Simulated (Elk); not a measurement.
# Bands of SrFeO3 in the lowest magnetic state tried

Aim: the bands and densities of states of SrFeO3 in the lowest state of several starts.

Main program and level: Elk 11.2.3 (patched build); PBE; all-electron APW+lo, Dirac cores, scalar-relativistic bands.

## Step 1: Set-up

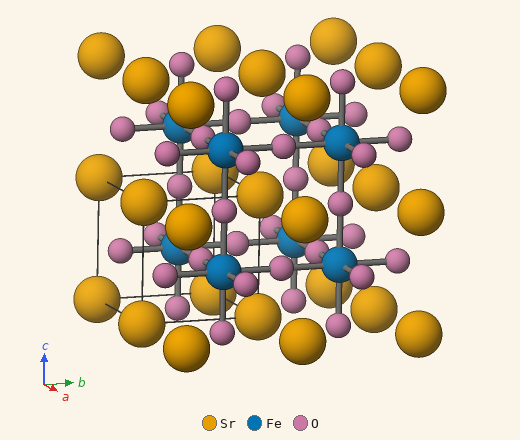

The starting structure, seen slightly off an axis (strontium orange, iron blue, oxygen pink). 2×2×2 cells are drawn. Some periodic images of atoms are drawn too.

The cell comes from a database of computed structures and need not be the stable phase.

## Step 2: Ground-state run

Bands and densities of states are read from a converged potential, so the magnetic state comes first.

This is the lowest of the starts that converged (ferro +).

The last three numbers of an atom's line are a seed field in its sphere. It points against the wanted moment and shrinks by the factor reducebf each loop.

elk.in reads:

```
tasks
  0

xctype
  20

reducebf
  0.6

epsengy
  1e-05

maxscl
  100

rgkmax
  7.0

nempty
  12

swidth
  0.003

lmaxi
  3

spinpol
  .true.

sppath
  './'

avec
  7.23540945153 0.00000000000 0.00000000000
  0.00000000000 7.23540945153 0.00000000000
  0.00000000000 0.00000000000 7.23540945153

atoms
  3
  'Sr.in'
  1
  0.0000000000 0.0000000000 0.0000000000   0.000000 0.000000 0.000000
  'Fe.in'
  1
  0.5000000000 0.5000000000 0.5000000000   0.000000 0.000000 -0.600000
  'O.in'
  3
  0.0000000000 0.5000000000 0.5000000000   0.000000 0.000000 0.000000
  0.5000000000 0.0000000000 0.5000000000   0.000000 0.000000 0.000000
  0.5000000000 0.5000000000 0.0000000000   0.000000 0.000000 0.000000

ngridk
  6 6 6
```

Launch:

```bash
> OMP_NUM_THREADS=2 elk
```

Numbers of over 12 decimals in the logs are rounded to 6 here.

Output:

```text
┌─────────────────────────┐
│ Elk code version 11.2.3 │
└─────────────────────────┘

All units are atomic (Hartree, Bohr, etc.)

┌─────────────────────────────────────────────────┐
│ Ground-state run starting from atomic densities │
└─────────────────────────────────────────────────┘

Lattice vectors :
   7.235409452       0.000000000       0.000000000
   0.000000000       7.235409452       0.000000000
   0.000000000       0.000000000       7.235409452

Species : 1 (Sr)
 parameters loaded from : Sr.in
 name : strontium
 nuclear charge    :   -38.00000000
 electronic charge :    38.00000000
 atomic mass :    159721.4892
 muffin-tin radius :    2.600000000
 number of radial points in muffin-tin :   1193
 inner part over the whole radius :   0.9909106339E-02
 number on inner part of muffin-tin    :    847
 approximate nuclear radius :   0.8067967193E-04
 number of mesh points to nuclear radius :    415
 atomic positions (lattice), magnetic fields (Cartesian) :
  1 :   0.00000000  0.00000000  0.00000000    0.00000000  0.00000000  0.00000000

Species : 2 (Fe)
 parameters loaded from : Fe.in
 name : iron
 nuclear charge    :   -26.00000000
 electronic charge :    26.00000000
 atomic mass :    101799.2075
 muffin-tin radius :    2.038688415
 number of radial points in muffin-tin :    993
 inner part over the whole radius :   0.9910363824E-02
 number on inner part of muffin-tin    :    697
 approximate nuclear radius :   0.7160107270E-04
 number of mesh points to nuclear radius :    335
 atomic positions (lattice), magnetic fields (Cartesian) :
  1 :   0.50000000  0.50000000  0.50000000    0.00000000  0.00000000 -0.60000000

Species : 3 (O)
 parameters loaded from : O.in
 name : oxygen
 nuclear charge    :   -8.000000000
 electronic charge :    8.000000000
 atomic mass :    29165.12205
 muffin-tin radius :    1.529016311
 number of radial points in muffin-tin :    593
 inner part over the whole radius :   0.9975473927E-02
 number on inner part of muffin-tin    :    406
 approximate nuclear radius :   0.5115538663E-04
 number of mesh points to nuclear radius :    175
 atomic positions (lattice), magnetic fields (Cartesian) :
  1 :   0.00000000  0.50000000  0.50000000    0.00000000  0.00000000  0.00000000
  2 :   0.50000000  0.00000000  0.50000000    0.00000000  0.00000000  0.00000000
  3 :   0.50000000  0.50000000  0.00000000    0.00000000  0.00000000  0.00000000

Total number of atoms per unit cell :    5
Total muffin-tin volume :    154.0357206
 ratio of muffin-tin to unit cell volume :   0.4066606083

Spin treatment :
 spin-polarised
 global magnetic field (Cartesian) :    0.000000000       0.000000000       0.000000000
 collinear magnetisation in z-direction

Number of Bravais lattice symmetries :   48
Number of crystal symmetries         :   48
Crystal has inversion symmetry
Real symmetric eigensolver will be used

k-point grid :      6     6     6
k-point offset :    0.000000000       0.000000000       0.000000000
k-point set is reduced with full crystal symmetry group
Total number of k-points :       20

Muffin-tin radius times maximum |G+k| :    7.000000000
 using average radius
Maximum |G+k| for APW functions       :    3.793734710
Maximum (1/2)|G+k|²                   :    7.196211524
Maximum |G| for potential and density :    12.00000000
Constant for pseudocharge density :    8
 order of it for each species :   15  15  15
 order of it for pair densities of each species (exact exchange by exxq0 0: 15) :   15  12   5
Radial integration step length :    1

G-vector grid sizes :     28    28    28
Number of G-vectors :    11067

Maximum angular momentum used for
 APW functions            :    8
 outer part of muffin-tin :    6
 inner part of muffin-tin :    3

Number of empty states         :     60
Total number of valence states :    166
Total number of core states    :     44

Third-order local-orbitals added for an l without core states : T
Total number of local-orbitals :     55

Exchange-correlation functional :     20     0     0
 Perdew-Burke-Ernzerhof, Phys. Rev. Lett. 77, 3865 (1996)
 gradient requirement :    1
 generalised gradient approximation (GGA)

Smearing type :    3
 Fermi-Dirac
Smearing width :   0.3000000000E-02
Effective electronic temperature (K) :    947.3250744

Mixing type :    3
 Broyden mixing, J. Phys. A: Math. Gen. 17, L317 (1984)

Kohn-Sham potential initialised from atomic data

┌──────────────────────────────┐
│ Self-consistent loop started │
└──────────────────────────────┘

┌─────────────────┐
│ Loop number : 1 │
└─────────────────┘

Energies :
 Fermi                       :     0.172789
 sum of occupied eigenvalues :     -2727.6993009695
 electron kinetic            :      4785.9716465139
 core electron kinetic       :      4553.6182051162
 Coulomb                     :     -9278.2985813341
 Coulomb potential           :     -7274.7581751598
 nuclear-nuclear             :     -659.97597515106
 electron-nuclear            :     -9977.5458923637
 Hartree                     :      1359.2232861807
 Madelung                    :     -5640.9194937542
 xc potential                :     -238.73517559406
 xc effective B-field        :    -0.240853
 external B-field            :      0.000000
 exchange                    :     -182.89756459114
 correlation                 :     -3.907298
 electron entropic           :    -0.12658919295658E-02
 total energy                :     -4679.1330637430
 (external B-field energy excluded from total)

Density of states at Fermi energy :    44.11540069
 (states/Hartree/unit cell)

Estimated indirect band gap :   0.7445137872E-02
 from k-point 4 to k-point 14
Estimated direct band gap   :   0.1097827225E-01
 at k-point 3

Charges :
 core                        :    44.00000000
 valence                     :    44.00000000
 interstitial                :    6.903677129
 muffin-tins (core leakage)
  species : 1 (Sr)
   atom 1                    :    35.92256466     (  0.2927481962E-04)
  species : 2 (Fe)
   atom 1                    :    22.94113903     ( -0.2164174013E-06)
  species : 3 (O)
   atom 1                    :    7.410873061     ( -0.9383291477E-08)
   atom 2                    :    7.410873061     ( -0.9383291477E-08)
   atom 3                    :    7.410873061     ( -0.9383291477E-08)
 total in muffin-tins        :    81.09632287
 total calculated charge     :    87.99951140
 total charge                :    88.00000000
 error                       :   0.4886019411E-03

Moments :
 interstitial                :   0.2171184175
 muffin-tins
  species : 1 (Sr)
   atom 1                    :   0.6741877263E-02
  species : 2 (Fe)
   atom 1                    :    3.268099061
  species : 3 (O)
   atom 1                    :   0.5812041627E-01
   atom 2                    :   0.5812041627E-01
   atom 3                    :   0.5812041627E-01
 total in muffin-tins        :    3.449202187
 total moment                :    3.666320605

[... earlier loops left out ...]

┌──────────────────┐
│ Loop number : 21 │
└──────────────────┘

Energies :
 Fermi                       :     0.265297
 sum of occupied eigenvalues :     -2717.4112844564
 electron kinetic            :      4790.8108928088
 core electron kinetic       :      4552.9941860017
 Coulomb                     :     -9282.4997099900
 Coulomb potential           :     -7265.4612745834
 nuclear-nuclear             :     -659.97597515106
 electron-nuclear            :     -9995.0824700251
 Hartree                     :      1372.5587351862
 Madelung                    :     -5649.7690726983
 xc potential                :     -242.58845106301
 xc effective B-field        :    -0.172453
 external B-field            :      0.000000
 exchange                    :     -182.92475221490
 correlation                 :     -3.934631
 electron entropic           :    -0.16302244511370E-02
 total energy                :     -4678.5498308397
 (external B-field energy excluded from total)

Density of states at Fermi energy :    58.67928545
 (states/Hartree/unit cell)

Estimated indirect band gap :   0.4802866005E-03
 from k-point 2 to k-point 5
Estimated direct band gap   :   0.1190576164E-02
 at k-point 5

Charges :
 core                        :    44.00000000
 valence                     :    44.00000000
 interstitial                :    7.159150246
 muffin-tins (core leakage)
  species : 1 (Sr)
   atom 1                    :    36.02683672     (  0.2838803968E-04)
  species : 2 (Fe)
   atom 1                    :    24.06110105     ( -0.2164208421E-06)
  species : 3 (O)
   atom 1                    :    6.917637328     ( -0.3047984976E-08)
   atom 2                    :    6.917637328     ( -0.3047984976E-08)
   atom 3                    :    6.917637328     ( -0.3047984976E-08)
 total in muffin-tins        :    80.84084975
 total calculated charge     :    87.99966063
 total charge                :    88.00000000
 error                       :   0.3393691164E-03

Moments :
 interstitial                :   0.1626682848
 muffin-tins
  species : 1 (Sr)
   atom 1                    :   0.1274784101E-01
  species : 2 (Fe)
   atom 1                    :    2.768129606
  species : 3 (O)
   atom 1                    :   0.1406977330
   atom 2                    :   0.1406977330
   atom 3                    :   0.1406977330
 total in muffin-tins        :    3.202970646
 total moment                :    3.365638931

┌──────────────────────────────┐
│ Self-consistent loop stopped │
└──────────────────────────────┘

Wrote STATE.OUT
```

The job ended after 2.3 min (2 threads of AMD EPYC 7R43, shared host; peak memory 0.24 GiB).

Spin moment in the muffin-tin sphere by atom:

```
atom  spin moment in the muffin-tin sphere (μB)
 Sr1                                       0.01
 Fe2                                       2.77
  O3                                       0.14
  O4                                       0.14
  O5                                       0.14
```

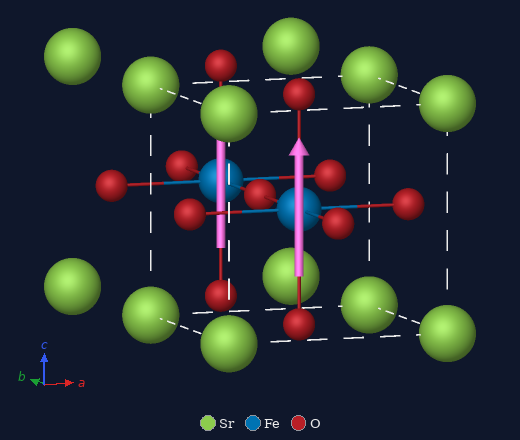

Spin moment in the muffin-tin sphere as arrows, the longest 2.77 μB. Up and down stand for the sign. Arrows give size and sign along the axis of quantisation, drawn up and down the page. 1×2×1 cells are drawn. Some periodic images of atoms are drawn too.

This step gave:

```
density of states at the Fermi level : 2.156 states/eV/cell
moment between the spheres           : 0.1627 μB
magnetization                        : 3.366 μB
final state                          : ferromagnetic
```

## Step 3: Bands and density of states

The potential is kept. Point names follow a standard table for this cell's lattice and can differ from other conventions. The density of states is interpolated from the levels on the mesh (so its value at the Fermi level can differ from the smeared one of the ground-state run), and the bands are solved anew along a path of special points.

elk.in: that of step 2 with these lines changed.

```diff
@@ -1,3 +1,7 @@
 tasks
-  0
+  10
+  20
+  15
+  33
+  73
 
@@ -45,3 +49,3 @@
   1
-  0.5000000000 0.5000000000 0.5000000000   0.000000 0.000000 -0.600000
+  0.5000000000 0.5000000000 0.5000000000   0.000000 0.000000 -0.000600
   'O.in'
@@ -54 +58,22 @@
   6 6 6
+
+wplot
+  300 60 1
+  -0.35000 0.25000
+
+plot1d
+  7 84
+  0.00000000 0.00000000 0.00000000
+  0.00000000 0.50000000 0.00000000
+  0.50000000 0.50000000 0.00000000
+  0.00000000 0.00000000 0.00000000
+  0.50000000 0.50000000 0.50000000
+  0.00000000 0.50000000 0.00000000
+  0.50000000 0.50000000 0.50000000
+
+plot3d
+  0 0 0
+  1 0 0
+  0 1 0
+  0 0 1
+  20 20 20
```

Launch:

```bash
> OMP_NUM_THREADS=2 elk
```

Output:

```text
┌─────────────────────────────────┐
│ Elk code version 11.2.3 started │
└─────────────────────────────────┘

Info(readinput): the functional depends on the density's gradient
 muffin-tin radial points multiplied by    2.00000
 (not where nrmtscf is given)

┌───────────────────┐
│ Current task : 10 │
└───────────────────┘
Info(checkmt): changed muffin-tin radius of species 2 (Fe) from   2.4000 to   2.0387
Info(checkmt): changed muffin-tin radius of species 3 (O) from   1.8000 to   1.5290

Info(writedos):
 Total density of states written to TDOS.OUT

 Partial density of states written to PDOS_Sss_Aaaaa.OUT
 for all species and atoms

 Spin-quantisation axis :    0.000000000       0.000000000       1.000000000

 Eigenvalues of a random matrix symmetrised with the site
 symmetries in the Yₗₘ basis written to ELMIREP.OUT for all
 species and atoms. Degenerate eigenvalues correspond to
 irreducible representations of each site symmetry group

 Interstitial density of states written to IDOS.OUT

 Fermi energy is at zero in plots

 DOS units are states/Hartree/unit cell

┌───────────────────┐
│ Current task : 20 │
└───────────────────┘

Info(bandstr):
 Band structure plot written to BAND.OUT

 Fermi energy is at zero in plot

 Vertex location lines written to BANDLINES.OUT

┌───────────────────┐
│ Current task : 15 │
└───────────────────┘

Info(writelsj):
 muffin-tin L, S and J expectation values written to LSJ.OUT

┌───────────────────┐
│ Current task : 33 │
└───────────────────┘

Info(rhoplot): 3D density plot written to RHO3D.OUT

┌───────────────────┐
│ Current task : 73 │
└───────────────────┘

Info(vecplot):
 3D magnetisation density written to MAG3D.OUT

┌──────────────────┐
│ Elk code stopped │
└──────────────────┘
```

Elapsed: 2.3 min, on 2 threads; peak memory 0.38 GiB.

The electronic bands at the labelled points (eV, zero at the Fermi level; # counts the bands kept):

```
point  up #11  up #12  up #13  up #14  down #10  down #11  down #12  down #13
    Γ   -2.10   -1.34   -1.34   -1.34     -0.72     -0.71     -0.71      0.43
    X   -1.84   -0.97   -0.97    0.53     -0.65      0.44      1.02      1.02
    M   -1.25   -0.97   -0.97    2.74      0.93      0.93      1.07      1.29
    Γ   -2.10   -1.34   -1.34   -1.34     -0.72     -0.71     -0.71      0.43
    R   -0.89   -0.89    2.74    2.75      1.30      1.30      1.30      4.36
    X   -1.84   -0.97   -0.97    0.53     -0.65      0.44      1.02      1.02
    R   -0.89   -0.89    2.74    2.75      1.30      1.30      1.30      4.36
```

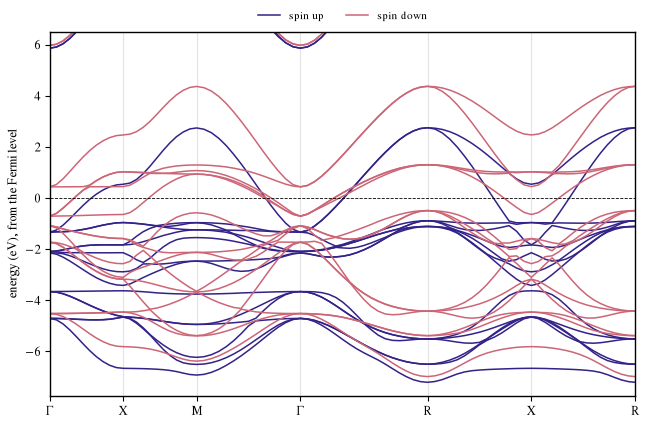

Electronic bands along the path; the two colours are the two spins.

The density of states has structure finer than the step of the table below, so its rows give means over 1 eV, whole bins alone (the curve runs from -9.52 to 6.75 eV). Peaks (eV: height): up -5.0: 3.98, -2.4: 3.64, -1.3: 5.95; down -5.9: 1.12, -4.6: 3.68, -1.8: 3.67, 0.9: 5.35; Sr1 p up -5.3: 0.0538, -2.4: 0.054, -1.3: 0.0403; Sr1 p down -4.6: 0.0565, -4.2: 0.0414, -1.8: 0.0398, 1.0: 0.0129; Fe2 d up -6.2: 0.758, -5.0: 1.54, -3.8: 0.909, -1.3: 1.93.

The density of states by energy, zero at the Fermi level; means over each step; 7 of 8 lines; values in states/eV/cell:

```
energy (eV)      up    down  Sr1 p up  Sr1 p down  Fe2 d up  Fe2 d down  O3 p up
         -8       0       0         0           0         0           0        0
         -7   0.541  0.0507    3.3e-4      5.8e-6     0.133     0.00115   0.0740
         -6    1.62   0.797   0.00825      7.5e-4     0.590      0.0963    0.193
         -5    2.84    2.15    0.0378      0.0169      1.04       0.414    0.315
         -4   0.993    1.70   0.00192      0.0336     0.534       0.267   0.0814
         -3   0.661    1.15   0.00735      0.0120    0.0818       0.184    0.116
         -2    3.06    2.04    0.0242      0.0210     0.731       0.128    0.503
         -1    2.75    1.13    0.0156     0.00354     0.876      0.0390    0.438
          0   0.478   0.858    4.6e-4     0.00111     0.233       0.611   0.0558
          1   0.485    2.63    1.5e-4     0.00586     0.236        1.93   0.0586
          2   0.511   0.542    1.1e-5      1.0e-4     0.244       0.378   0.0723
          3  0.0526   0.554         0      3.6e-5    0.0250       0.353  0.00761
          4       0   0.395         0           0         0       0.241        0
          5       0       0         0           0         0           0        0
          6  0.0233  0.0126    4.4e-5      1.7e-5         0           0   2.1e-4
```

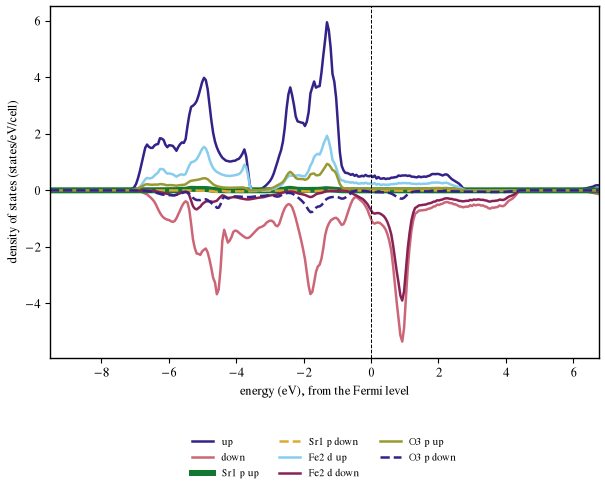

Density of states against energy. Down spins are drawn negative.

## Step 4: Outcome

| Item | Value |
| --- | --- |
| state | ferromagnetic |
| largest moment | 2.77 μB |

Right at the Fermi level (the table gives means over its steps) the density of states is 0.52 states/eV a cell for spin up and 1.0 for spin down. Within the window shown, the centres of the Fe2 d states of the two spins lie 2.9 eV apart, a rough measure of the splitting of the spins. The state is the lowest of the starts that converged; no opposed start was among them. These are Kohn–Sham levels without spin–orbit coupling. With a GGA and lmaxo under 10 this build's totals carry angular errors that reach some ten meV an atom in oxides, so smaller differences are in doubt.

[Logs and program files are shortened in this print: banners, set-up blocks, solver, clock and traceback lines can be left out without a mark of their own.]

[Logs are printed without paths, hosts, clocks, repeated set-up lines and the standing remarks that a program may print on its own settings, such as how far it seeks lower states.]

[Hosts, paths, dates, database ids (printed as entryN), source tags and the programs' standing remarks are cut or masked in the printed files.]

[Where a cell is said to come from a database of computed structures, the database is the Materials Project.]
